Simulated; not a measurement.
# Single-point calculation of Al2O3

Al2O3 (10 atoms in the cell), computed with DFT PBEsol, scalar-relativistic, plane waves, PAW, no spin polarisation.

The structure derives from a Materials Project entry.

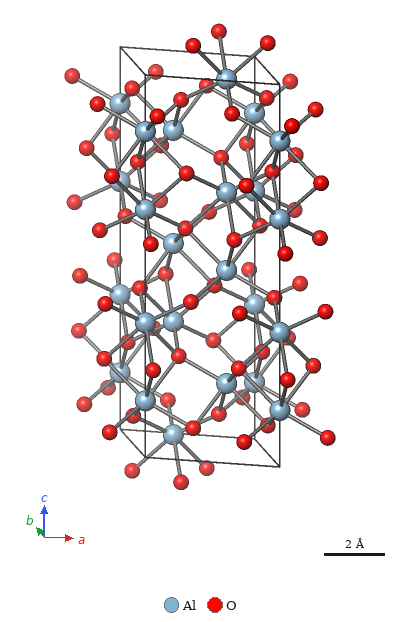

*The input geometry (ball-and-stick view of the cell 3 times as large as that of the calculation, set on its symmetry axes, seen slightly off an axis; bonded neighbours outside the cell are drawn too). An atom can appear more than once, as a periodic image.*

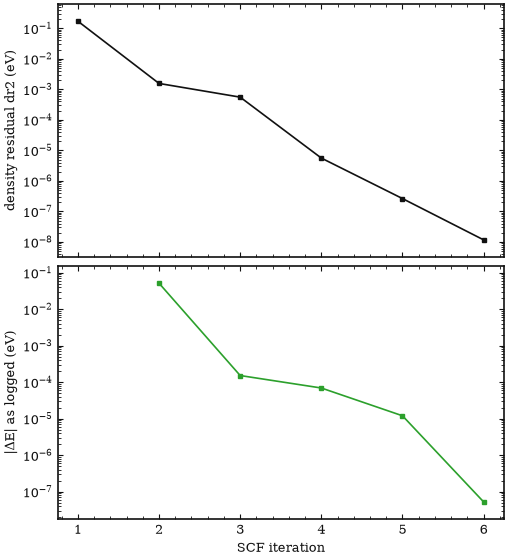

*Convergence of the self-consistent field: density residual dr2 and size of the energy change against the SCF iteration.*

The residual falls at every step.

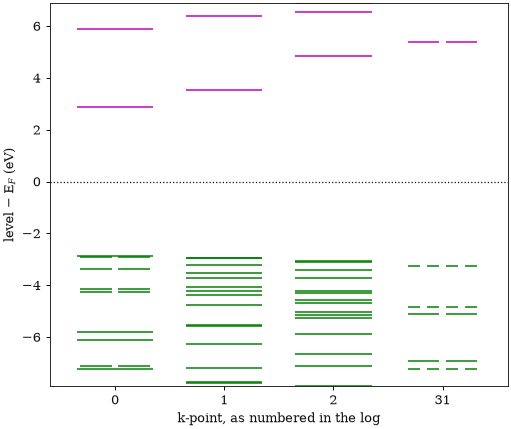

*Kohn–Sham levels near the Fermi level (dotted) at the few k-points that the log prints; levels within 0.02 eV of each other stand side by side.*

Among these points the highest filled and lowest empty levels are 5.78 eV apart, which is the gap on the mesh.

These pictures come from the run below.

## Input
```yaml
crystal:
  lattice:
    - [2.4025136104, 1.3870918797, 4.3720844159]
    - [-2.4025136104, 1.3870918797, 4.3720844159]
    - [0.0, -2.7741837594, 4.3720844159]
  atoms:
    - { symbol: Al, position: [0.147904, 0.147904, 0.147904] }
    - { symbol: Al, position: [0.352096, 0.352096, 0.352096] }
    - { symbol: Al, position: [0.647904, 0.647904, 0.647904] }
    - { symbol: Al, position: [0.852096, 0.852096, 0.852096] }
    - { symbol: O, position: [0.9438545, 0.5561455, 0.25] }
    - { symbol: O, position: [0.4438545, 0.75, 0.0561455] }
    - { symbol: O, position: [0.5561455, 0.25, 0.9438545] }
    - { symbol: O, position: [0.25, 0.9438545, 0.5561455] }
    - { symbol: O, position: [0.75, 0.0561455, 0.4438545] }
    - { symbol: O, position: [0.0561455, 0.4438545, 0.75] }
basis:
  ecutwfc: 420
kpoints:
  mp_grid: { grid: [6, 6, 6] }
hamiltonian:
  xc: pbesol
scf:
  occupations: { method: gaussian, width: 0.1 }
output:
  forces: true
  stress: true
  eigenvalues: true
```

Command:
```bash
dft run input.yaml --threads 4 --pin off --max-ram 10240MiB --backend cpu --events-out ev --progress --plain --runs-dir out
```

## Log
```
Engine: dft, aarch64-unknown-linux-gnu
Pseudopotentials: kind: paw
Pseudopotential: Al, paw, valence charge 3, recommended cutoff 420 eV (normal), Al.paw
Pseudopotential: O, paw, valence charge 6, recommended cutoff 420 eV (normal), O.paw
Functional definition: PBEsol
  exchange = pbesol_x
  correlation = pbesol_c
Crystal: 10 atoms, lattice volume = 87.420 Å³
Basis set: ecut = 420 eV, 1707 PW (Γ), exchange–correlation on 72×72×72 points (8 copies of the dense FFT grid, shifted against one another)
Bands: 34, of which v1, the nominal top of the filled ones, is band 24 counted from 1 (23 counted from 0)
Symmetry: 12 space group operations
Space group: R-3c (ITA 167), of the structure as read, at distance tolerance 4.4e-5 Å
k-points: 32 of 216
Non-local potential: Al, projectors of the file, l = 0: 2, l = 1: 2, l = 2: 1
Non-local potential: O, projectors of the file, l = 0: 2, l = 1: 2, l = 2: 1
PAW form: soft (Blöchl's): semilocal exchange-correlation on the pseudo side does not see the compensation charge
PAW frozen core: Al, regenerated for the run's functional, and the local potential with it (the file was generated under x = pbe(κ = 0.804, μ = 0.2195149727645171), c = pbe(β = 0.06672455060314922))
PAW frozen core: O, regenerated for the run's functional, and the local potential with it (the file was generated under x = pbe(κ = 0.804, μ = 0.2195149727645171), c = pbe(β = 0.06672455060314922))
PAW one-centre angular grid: Al, 110 points (default); XC on 64 Gauss nodes
PAW one-centre angular grid: O, 110 points (default); XC on 64 Gauss nodes
Initial density: superposition of atomic densities (neutral atoms: chi_scale 0, normalization atom), corrected by the library's trained network
Initial wavefunctions: pseudopotential atomic-orbital guess
Functional: x = pbesol(κ = 0.804, μ = 0.12345679012345678), c = pbesol(β = 0.046)
SCF iter   1: F=—  HF=-5478.871412 eV  |F-HF|=—  |Δ(HF+E_count)|=         —  Δρ=1.60e-2  dr2=1.71e-1  ethr=1.77e-3  ⟨swp⟩=7.8  Hψ=5784  notcnv=0  defer=10
preconditioner: auto → Resta (q_TF=auto, 2.469 Å⁻¹)  ε∞=3.6  [insulator: Δε(μ)=5.664 eV  Ē_g=17.017 eV  σ=0.100 eV  W_gap=1.00  n_scr=20 (ndim 8)  ℏωp=27.5 eV  f_vac=0.000  D(μ)=0.00/eV (n_scr^D=0)  ε∞_Penn≈3.6]
SCF iter   2: F=—  HF=-5478.820009 eV  |F-HF|=—  |Δ(HF+E_count)|=   5.14e-2  Δρ=2.07e-3  dr2=1.56e-3  ethr=3.57e-4  ⟨swp⟩=2.6  Hψ=2170  notcnv=0  defer=129
SCF iter   3: F=—  HF=-5478.820162 eV  |F-HF|=—  |Δ(HF+E_count)|=   1.52e-4  Δρ=1.10e-3  dr2=5.55e-4  ethr=3.26e-6  ⟨swp⟩=1.6  Hψ=1128  notcnv=0  defer=97
automatic band count: iteration 3 solves 33 bands in place of 34: the levels show a gap, and the empty bands left out lie too high to hold charge; the band table lists the bands solved (type scf.n_extra_bands for more)
SCF iter   4: F=—  HF=-5478.820231 eV  |F-HF|=—  |Δ(HF+E_count)|=   6.92e-5  Δρ=8.43e-5  dr2=5.60e-6  ethr=1.16e-6  ⟨swp⟩=2.0  Hψ=1544  notcnv=0  defer=97
SCF iter   5: F=—  HF=-5478.820243 eV  |F-HF|=—  |Δ(HF+E_count)|=   1.20e-5  Δρ=2.07e-5  dr2=2.64e-7  ethr=1.17e-8  ⟨swp⟩=2.6  Hψ=1788  notcnv=0  defer=97
SCF iter   6: F=-5478.820243 eV  HF=-5478.820243 eV  |F-HF|=5.97e-9  |Δ(HF+E_count)|=   5.24e-8  Δρ=3.22e-6  dr2=1.17e-8  ethr=2.08e-10  ⟨swp⟩=10.5  Hψ=4781  notcnv=0
SCF 1 converged in 6 iterations: F = -5478.820243 eV  dr2 = 1.17e-8
  greatest PAW one-centre occupation: 0.857 electrons in one spin orbital (limit 2), on the O atom at site 9 (counted from 0), in its partial waves of l = 0
SCF converged after 6 iterations
Free energy (F): -5478.820243 eV
Harris-Foulkes:  -5478.820243 eV  (|F-HF|=5.97e-9)
Internal energy: -5478.820243 eV  (E = F + TS)
E sigma→0 (E₀):  -5478.820243 eV
Fermi energy:    10.161701 eV
--- Per-component energies (eV) ---
  E_band       = 48.290769
  E_kinetic    = 1173.659801
  E_local      = -1997.852620  (includes V_loc(G=0)·N_el)
  E_nonlocal   = 325.675946
  E_hartree    = 735.006672
  E_xc         = -604.596870
  E_vxc        = -691.028104  (∫ρ·V_xc dr)
  E_paw        = -2735.983321  (= ΣΔE_a)
  E_vpaw       = -232.191903  (= ΣTr[D̂ρ^β])
  E_aug_tail   = 0.015126  (compensation charges beyond the density's cutoff)
  E_ewald      = -2375.033261
  E_core_change = 0.288284  (= ΣΔE_core)
  E_smearing   = -0.000000  (= −TS)
  E_closure    = 0.000000  (closes the sum)
  Σ components = -5478.820243   (vs F -5478.820243, Δ=0.00e0)
--- Forces (eV/Å), atoms counted from 1 ---
  atom   1  Al    -0.00000000     0.00000000     0.00838780
  atom   2  Al    -0.00000000     0.00000000    -0.00838780
  atom   3  Al     0.00000000    -0.00000000     0.00838780
  atom   4  Al     0.00000000    -0.00000000    -0.00838780
  atom   5  O      0.04971196     0.00000000    -0.00000000
  atom   6  O      0.02485598     0.04305182     0.00000000
  atom   7  O     -0.02485598    -0.04305182    -0.00000000
  atom   8  O     -0.02485598     0.04305182     0.00000000
  atom   9  O      0.02485598    -0.04305182    -0.00000000
  atom  10  O     -0.04971196     0.00000000     0.00000000
  max |Σ_I F_I| component: 4.63e-18 eV/Å
--- Stress (GPa, compression-positive) ---
       -4.815708      -0.000000      -0.000000
       -0.000000      -4.815708      -0.000000
       -0.000000      -0.000000      -4.920959
  P = ⅓ Tr σ = -4.8508 GPa (-48.508 kbar)
--- Band table (eV; the first three rows and the last of 32) ---
  k-point 0: bands = ["-11.6969", "-9.4336", "-9.1621", "-9.1621", "-8.8538", "-8.8538", "0.4634", "1.4393", "1.8241", "1.8241", "2.9258", "3.0364", "3.0364", "4.0343", "4.3606", "5.8884", "5.8884", "6.0242", "6.0242", "6.8048", "6.8048", "7.2443", "7.2443", "7.2719", "13.0515", "16.0496", "17.6068", "18.4229", "18.4230", "18.5788", "19.2772", "19.2772", "19.3545"]
  k-point 1: bands = ["-11.5573", "-9.5045", "-9.2411", "-9.1888", "-8.9199", "-8.8639", "0.6133", "1.2059", "1.6418", "2.3877", "2.4275", "2.9763", "3.8946", "4.5727", "4.6419", "5.4087", "5.7796", "5.9221", "6.0903", "6.4218", "6.6157", "6.9416", "7.2069", "7.2291", "13.6911", "16.5511", "17.1902", "18.0996", "18.1320", "18.4087", "19.4168", "19.5187", "19.8163"]
  k-point 2: bands = ["-11.1605", "-9.9493", "-9.2155", "-9.1893", "-9.0594", "-8.9268", "0.7992", "1.2462", "1.4819", "2.2862", "3.0458", "3.5165", "4.2860", "4.9118", "5.0274", "5.1380", "5.4651", "5.5868", "5.8627", "5.9436", "6.4575", "6.7485", "7.0636", "7.1017", "15.0074", "16.6951", "17.0503", "17.3754", "17.8246", "18.3796", "19.2092", "19.3284", "19.7983"]
  k-point 31: bands = ["-10.7268", "-10.7268", "-9.0266", "-9.0266", "-9.0266", "-9.0266", "1.7532", "1.7532", "2.9134", "2.9134", "2.9134", "2.9134", "3.2364", "3.2364", "5.0636", "5.0636", "5.3226", "5.3226", "5.3226", "5.3226", "6.9190", "6.9190", "6.9190", "6.9190", "15.5380", "15.5380", "18.0077", "18.0077", "19.3076", "19.3076", "19.6099", "19.6099", "19.6099"]
```

## Results in brief

- outcome: converged
- space group (tolerance 0.01 Å): R-3c (167)
- electrons treated: 48
- free energy: −5478.8202 eV
- Fermi energy: 10.162 eV
- gap on the k-point mesh: 5.78 eV
- pressure: −4.85 GPa
- largest force (length of the vector): 0.050 eV/Å
- hardware: 4 threads of Arm Neoverse V2, 24 GiB of memory available, shared host
- wall time: 1.6 s (CPU time 5.7 s)
- peak memory: 0.4 GiB
